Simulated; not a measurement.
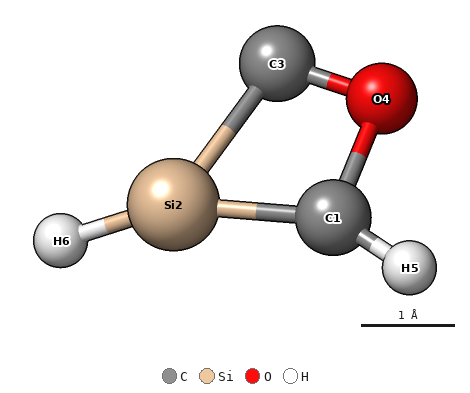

Fig. 1: The starting structure (ball-and-stick view, seen at an oblique angle; atoms are numbered from 1 in the order of the input).

# Geometry relaxation, with input and output: C$_{2}$H$_{2}$OSi

C$_{2}$H$_{2}$OSi, computed with RKS PBE-D4/def2-SVP.

Figures and captions count atoms from 1; the log counts them from 0 in places.

## The input
```yaml
crystal:
  periodic: [false, false, false]
  atoms:
    - {symbol: C, position_ang: [-0.285958, 0.266552, -0.985605]}
    - {symbol: Si, position_ang: [1.453575, 0.019060, -0.792600]}
    - {symbol: C, position_ang: [0.365546, -0.261945, 0.926369]}
    - {symbol: O, position_ang: [-0.780242, -0.021853, 0.472896]}
    - {symbol: H, position_ang: [-1.127123, 0.515100, -1.620745]}
    - {symbol: H, position_ang: [2.677902, -0.667926, -1.005846]}
basis:
  gaussian: {orbitals: def2-SVP}
hamiltonian: {xc: pbe, dispersion: d4}
relax: {f_tol: 0.03, max_steps: 250}
```

Hardware: 2 threads of Arm Neoverse V1, 23 GiB of memory available, shared host.

Command:
```bash
dft run in.yaml --threads 2 --pin off --events-out ev --progress --plain --max-ram 4352MiB
```

## Output
```
Functional definition: PBE
  name "PBE"
  cite "Perdew, Burke & Ernzerhof, Phys. Rev. Lett. 77, 3865 (1996) doi:10.1103/PhysRevLett.77.3865"
  parent pbe
  parameter kappa = 0.804
  parameter beta = 0.06672455060314922
  exchange = pbe_x(kappa = kappa, mu = beta*pi^2/3)
  correlation = pbe_c(beta = beta)
771 factors; their error is unknown
mean field evaluation 1: about -11999.7645 eV, gradient 5.3e1 eV
mean field evaluation 2: about -11941.5334 eV, gradient 1.3e2 eV
mean field evaluation 4: about -11993.4876 eV, gradient 6.3e1 eV
mean field evaluation 8: about -12004.2574 eV, gradient 3.2e1 eV
mean field evaluation 16: about -12008.9531 eV, gradient 1.9e-1 eV
mean field -12008.95334588 eV, -441.3208955001 hartree, gradient 2.8e-5 eV, S^2 0.000000; 2 other end points of the search recorded, 0 dependent functions left out
the calculation of the forces begins
reference -12008.95337052 eV, -441.3208964056 hartree; 18, 18 occupied and 52, 52 virtual orbitals, 771 factors
relax step   1: F+E_penalty+E_count = -12009.08298893 eV  Δ(F+E_penalty+E_count) = +0.000e0 eV  max|allowed force component| = 3.300e0 eV/Å  Δτ_max = 0.0000 Å  (100 SCF iters, accepted)
these checks for a lower state are left out or cut short: starts, cluster_reference, orbital_swaps, neighbouring_geometries, increment
771 factors; their error is unknown
mean field evaluation 32: about -12008.3190 eV, gradient 2.2e1 eV
mean field -12010.02739773 eV, -441.3603661777 hartree, gradient 1.4e-5 eV, S^2 0.000000; 0 other end points of the search recorded, 0 dependent functions left out
[... from here on the field's lines of each further geometry are left out, up to the last ...]
relax step   2: F+E_penalty+E_count = -12010.15680795 eV  Δ(F+E_penalty+E_count) = -1.074e0 eV  max|allowed force component| = 1.229e0 eV/Å  Δτ_max = 0.1944 Å  (38 SCF iters, accepted)
relax step   3: F+E_penalty+E_count = -12010.42063397 eV  Δ(F+E_penalty+E_count) = -2.638e-1 eV  max|allowed force component| = 1.288e0 eV/Å  Δτ_max = 0.1902 Å  (39 SCF iters, accepted)
relax step   4: F+E_penalty+E_count = -12010.56428414 eV  Δ(F+E_penalty+E_count) = -1.437e-1 eV  max|allowed force component| = 1.604e0 eV/Å  Δτ_max = 0.1510 Å  (37 SCF iters, accepted)
relax step   5: F+E_penalty+E_count = -12010.87140174 eV  Δ(F+E_penalty+E_count) = -3.071e-1 eV  max|allowed force component| = 1.678e0 eV/Å  Δτ_max = 0.1915 Å  (39 SCF iters, accepted)
relax step   6: F+E_penalty+E_count = -12011.20205339 eV  Δ(F+E_penalty+E_count) = -3.307e-1 eV  max|allowed force component| = 1.085e0 eV/Å  Δτ_max = 0.1940 Å  (36 SCF iters, accepted)
relax step   7: F+E_penalty+E_count = -12011.35440523 eV  Δ(F+E_penalty+E_count) = -1.524e-1 eV  max|allowed force component| = 1.368e0 eV/Å  Δτ_max = 0.0808 Å  (31 SCF iters, accepted)
relax step   8: F+E_penalty+E_count = -12011.46013247 eV  Δ(F+E_penalty+E_count) = -1.057e-1 eV  max|allowed force component| = 1.205e0 eV/Å  Δτ_max = 0.1730 Å  (30 SCF iters, accepted)
relax step   9: F+E_penalty+E_count = -12011.25007228 eV  Δ(F+E_penalty+E_count) = +2.101e-1 eV  max|allowed force component| = 2.765e0 eV/Å  Δτ_max = 0.1902 Å  (38 SCF iters, rejected (line search))
relax step  10: F+E_penalty+E_count = -12011.50392825 eV  Δ(F+E_penalty+E_count) = -4.380e-2 eV  max|allowed force component| = 2.050e-1 eV/Å  Δτ_max = 0.0865 Å  (31 SCF iters, accepted)
relax step  11: F+E_penalty+E_count = -12011.50653909 eV  Δ(F+E_penalty+E_count) = -2.611e-3 eV  max|allowed force component| = 2.110e-1 eV/Å  Δτ_max = 0.0329 Å  (31 SCF iters, accepted)
relax step  12: F+E_penalty+E_count = -12011.50811592 eV  Δ(F+E_penalty+E_count) = -1.577e-3 eV  max|allowed force component| = 4.460e-2 eV/Å  Δτ_max = 0.0127 Å  (32 SCF iters, accepted)
the calculation of the forces begins
reference -12011.38273455 eV, -441.4101738872 hartree; 18, 18 occupied and 52, 52 virtual orbitals, 771 factors
relax step  13: F+E_penalty+E_count = -12011.50822952 eV  Δ(F+E_penalty+E_count) = -1.136e-4 eV  max|allowed force component| = 2.113e-2 eV/Å  Δτ_max = 0.0021 Å  (34 SCF iters, accepted)
771 factors; their error is unknown
mean field evaluation 128: about -12010.9530 eV, gradient 1.3e1 eV
```

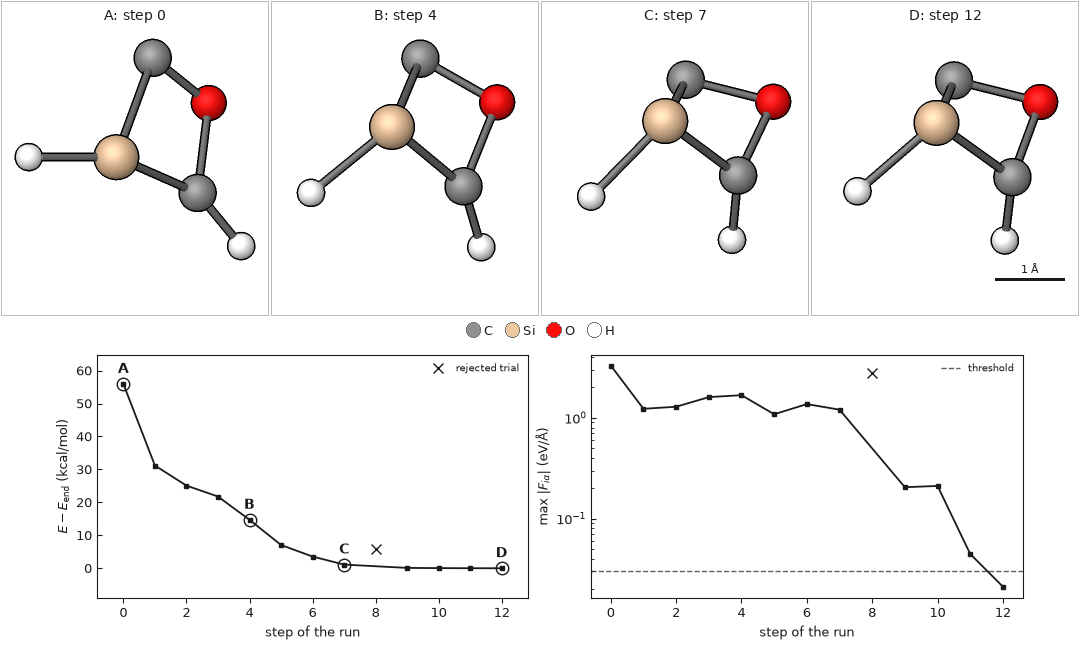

Fig. 2: Frames of the relaxation (ball-and-stick view, seen at a tilt) above the curves, on which the letters mark them (the first geometry is step 0 here and step 1 in the log).

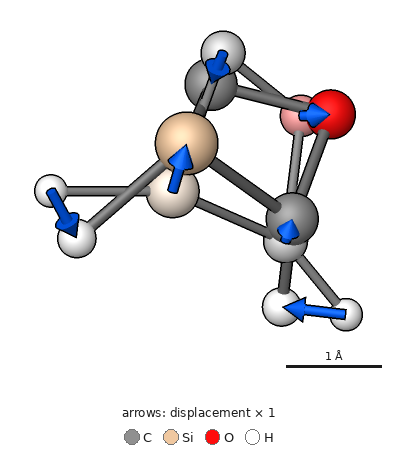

Fig. 3: Start (faint) and end (solid) with the displacements as blue arrows, at true length (ball-and-stick view, seen at a tilt). The two geometries are laid on each other by the best rigid fit. Over 12 geometry steps the energy falls by 55.9 kcal/mol. Largest force component: 3.3 eV/Å at the start, 0.021 eV/Å at the end. The line search rejected the trial step at point 8 (counted from 0) and went back. The largest move after the best rigid fit is that of H5, 0.68 Å. By element the largest moves are H 0.68 Å, Si 0.58 Å, C 0.44 Å, O 0.36 Å. Among the contacts that change: C1–O4 1.567 → 1.437 Å, Si2–H6 1.420 → 1.530 Å, Si2–C3 2.054 → 1.962 Å, C1–Si2 1.768 → 1.858 Å. Among the angles that change: C1–Si2–H6 154.1° → 101.2°, Si2–C1–H5 149.4° → 131.5°, C1–O4–C3 94.8° → 78.8°. (Atoms are counted from 1 in the order of the input.)

```
mean field -12011.38270876 eV, -441.4101729393 hartree, gradient 1.3e-5 eV, S^2 0.000000; 1 other end points of the search recorded, 0 dependent functions left out
the calculation of the forces begins
reference -12011.38273455 eV, -441.4101738872 hartree; 18, 18 occupied and 52, 52 virtual orbitals, 771 factors
Total energy: -12011.50825531 eV, -441.4147866900 hartree
Atom 0 at    -0.130147     0.450943    -0.783882 Å, force     0.005224    -0.003119     0.019002 eV/Å
Atom 1 at     1.662372     0.273712    -0.329623 Å, force    -0.021135     0.001941    -0.003688 eV/Å
Atom 2 at     0.158965    -0.534678     0.637199 Å, force     0.009943    -0.011867     0.007599 eV/Å
Atom 3 at    -0.807842     0.354422     0.479515 Å, force     0.004700     0.011374    -0.018973 eV/Å
Atom 4 at    -0.731633    -0.010361    -1.591655 Å, force    -0.004431     0.002459    -0.003810 eV/Å
Atom 5 at     2.151985    -0.685050    -1.417085 Å, force     0.005698    -0.000788    -0.000130 eV/Å
Dipole moment:     0.046514     0.045324    -0.317522 e Å
```

## Trajectory as extended XYZ (Å, eV, eV/Å), 13 frames, from step=1 to step=13
```
6
Properties=species:S:1:pos:R:3:forces:R:3 step=1 energy=-12009.08299
C    -0.2860    0.2666   -0.9856   -1.1641  -0.1518  -0.8633
Si    1.4536    0.0191   -0.7926   -2.1353   1.3644   2.7566
C     0.3655   -0.2619    0.9264    2.2364  -2.0028   3.3002
O    -0.7802   -0.0219    0.4729    0.4502   1.9452  -2.8253
H    -1.1271    0.5151   -1.6207   -0.6868  -0.3016  -0.9481
H     2.6779   -0.6679   -1.0058    1.2996  -0.8533  -1.4201
6
Properties=species:S:1:pos:R:3:forces:R:3 step=2 energy=-12010.15681
C    -0.2979    0.2345   -1.0265    0.1889   0.1789   0.7270
Si    1.4289    0.0497   -0.6441   -0.1827   0.3026   1.2292
C     0.3472   -0.4223    1.0258   -1.0303   0.4968  -0.4631
O    -0.7165    0.1618    0.4723    1.1923  -0.3876  -0.6299
H    -1.1301    0.4605   -1.7117   -0.1457  -0.3576  -0.0476
H     2.6720   -0.6352   -1.1212   -0.0226  -0.2331  -0.8156
6
Properties=species:S:1:pos:R:3:forces:R:3 step=3 energy=-12010.42063
C    -0.2378    0.3034   -0.9888   -0.0353  -0.2981   0.3831
Si    1.4612    0.0861   -0.5037    0.9103   0.0007  -0.1804
C     0.2723   -0.4445    1.0770   -1.2878   0.6638  -1.1824
O    -0.7280    0.1916    0.4572    0.6417  -0.4056   0.4295
H    -1.0603    0.3485   -1.7516    0.4027  -0.1793   0.5041
H     2.5963   -0.6361   -1.2956   -0.6316   0.2184   0.0461
6
Properties=species:S:1:pos:R:3:forces:R:3 step=4 energy=-12010.56428
C    -0.1863    0.2998   -0.9797    0.2831  -0.2194   1.4064
Si    1.5253    0.1531   -0.4715    0.7972  -0.3683   0.3047
C     0.1518   -0.5263    1.0371    0.2579   0.9288  -1.6045
O    -0.6872    0.2951    0.4691   -1.1148  -0.2267  -0.0932
H    -1.0194    0.2477   -1.7071    0.0838  -0.1317   0.1767
H     2.5194   -0.6204   -1.3535   -0.3074   0.0173  -0.1901
6
Properties=species:S:1:pos:R:3:forces:R:3 step=5 energy=-12010.87140
C    -0.1037    0.3172   -0.9255   -0.2612  -0.3227   1.6255
Si    1.6192    0.2014   -0.3805    0.5583  -0.4680  -0.1776
C     0.0605   -0.5303    0.9884    0.4836   0.5571  -1.6780
O    -0.7382    0.3355    0.4577   -0.7954   0.2474  -0.0710
H    -0.9133    0.1337   -1.6623    0.2686  -0.1831   0.0418
H     2.3792   -0.6085   -1.4834   -0.2541   0.1694   0.2593
6
Properties=species:S:1:pos:R:3:forces:R:3 step=6 energy=-12011.20205
C    -0.0443    0.3370   -0.8357   -0.8126  -0.2246   1.0852
Si    1.7181    0.2654   -0.3064   -0.0448  -0.9648  -0.9085
C    -0.0185   -0.5636    0.8143    0.3006   0.9812  -1.0650
O    -0.7849    0.4312    0.4674   -0.0174  -0.3622  -0.0893
H    -0.8153   -0.0117   -1.5812    0.7912   0.0786   0.2157
H     2.2486   -0.6093   -1.5640   -0.2170   0.4918   0.7618
6
Properties=species:S:1:pos:R:3:forces:R:3 step=7 energy=-12011.35441
C    -0.0575    0.3581   -0.7780   -1.3679  -0.1310  -0.0952
Si    1.7031    0.2221   -0.3108    0.1673  -0.4210  -0.3981
C     0.0117   -0.5327    0.7460   -0.1835   0.5604  -0.4156
O    -0.8378    0.4439    0.4784    0.9780  -0.5281  -0.1973
H    -0.7666   -0.0412   -1.5686    0.7749   0.2121   0.4209
H     2.2508   -0.6012   -1.5725   -0.3689   0.3075   0.6854
6
Properties=species:S:1:pos:R:3:forces:R:3 step=8 energy=-12011.46013
C    -0.0706    0.4106   -0.7727   -1.2049  -0.0221  -0.1153
Si    1.6834    0.2728   -0.3085    0.3575  -0.3283  -0.0361
C     0.0995   -0.5420    0.6650   -0.2369   0.5238  -0.0351
O    -0.8244    0.3976    0.4822    0.7191  -0.5165  -0.3307
H    -0.6927   -0.0471   -1.5882    0.3276   0.2402   0.3117
H     2.1084   -0.6429   -1.4833    0.0376   0.1030   0.2056
6
Properties=species:S:1:pos:R:3:forces:R:3 step=9 energy=-12011.25007 accepted=F
C    -0.2325    0.4999   -0.7283    2.7651   0.0194  -2.0729
Si    1.6679    0.2857   -0.3718   -1.0897   0.2589   0.4176
C     0.1791   -0.5104    0.6556    1.4003  -0.9872  -0.2124
O    -0.8159    0.3047    0.4857   -2.1863   0.7337   1.4850
H    -0.6431    0.0032   -1.6328   -0.7105  -0.0790   0.3908
H     2.1482   -0.7341   -1.4141   -0.1789   0.0542  -0.0080
6
Properties=species:S:1:pos:R:3:forces:R:3 step=10 energy=-12011.50393
C    -0.1309    0.4579   -0.7857    0.0490  -0.0361   0.1848
Si    1.6680    0.2806   -0.3250   -0.1314   0.0687  -0.0358
C     0.1745   -0.5280    0.6424   -0.1678   0.0097  -0.0800
O    -0.8141    0.3383    0.4794    0.2050   0.0028  -0.1207
H    -0.7167   -0.0085   -1.6036   -0.0191  -0.0269   0.0618
H     2.1230   -0.6912   -1.4130    0.0643  -0.0182  -0.0102
6
Properties=species:S:1:pos:R:3:forces:R:3 step=11 energy=-12011.50654
C    -0.1330    0.4551   -0.7821    0.0518  -0.0138  -0.1110
Si    1.6617    0.2778   -0.3315   -0.0024  -0.0528  -0.0099
C     0.1564   -0.5376    0.6246    0.1681  -0.0718   0.1064
O    -0.8031    0.3557    0.4822   -0.2110   0.0657   0.0198
H    -0.7341   -0.0131   -1.5874    0.0018   0.0497   0.0053
H     2.1558   -0.6889   -1.4113   -0.0083   0.0230  -0.0105
6
Properties=species:S:1:pos:R:3:forces:R:3 step=12 energy=-12011.50812
C    -0.1293    0.4518   -0.7831   -0.0201  -0.0091  -0.0121
Si    1.6627    0.2750   -0.3298   -0.0027  -0.0069   0.0014
C     0.1584   -0.5339    0.6365    0.0417  -0.0446   0.0175
O    -0.8085    0.3530    0.4795   -0.0215   0.0440  -0.0124
H    -0.7297   -0.0110   -1.5911    0.0006   0.0082   0.0000
H     2.1501   -0.6859   -1.4175    0.0020   0.0083   0.0057
6
Properties=species:S:1:pos:R:3:forces:R:3 step=13 energy=-12011.50823
C    -0.1301    0.4509   -0.7839    0.0052  -0.0031   0.0190
Si    1.6624    0.2737   -0.3296   -0.0211   0.0019  -0.0037
C     0.1590   -0.5347    0.6372    0.0099  -0.0119   0.0076
O    -0.8078    0.3544    0.4795    0.0047   0.0114  -0.0190
H    -0.7316   -0.0104   -1.5917   -0.0044   0.0025  -0.0038
H     2.1520   -0.6851   -1.4171    0.0057  -0.0008  -0.0001
```

## Results in brief

```csv
quantity,value
outcome,converged
total energy,−12011.5083 eV
mean-field energy,−12011.3827 eV
dispersion energy,−0.1255 eV
SCF solution under orbital rotations,stable
largest force (length of the vector) at the end,0.023 eV/Å
dipole moment,1.56 D
wall time,14 s (CPU time 26 s)
peak memory,0.14 GiB
```
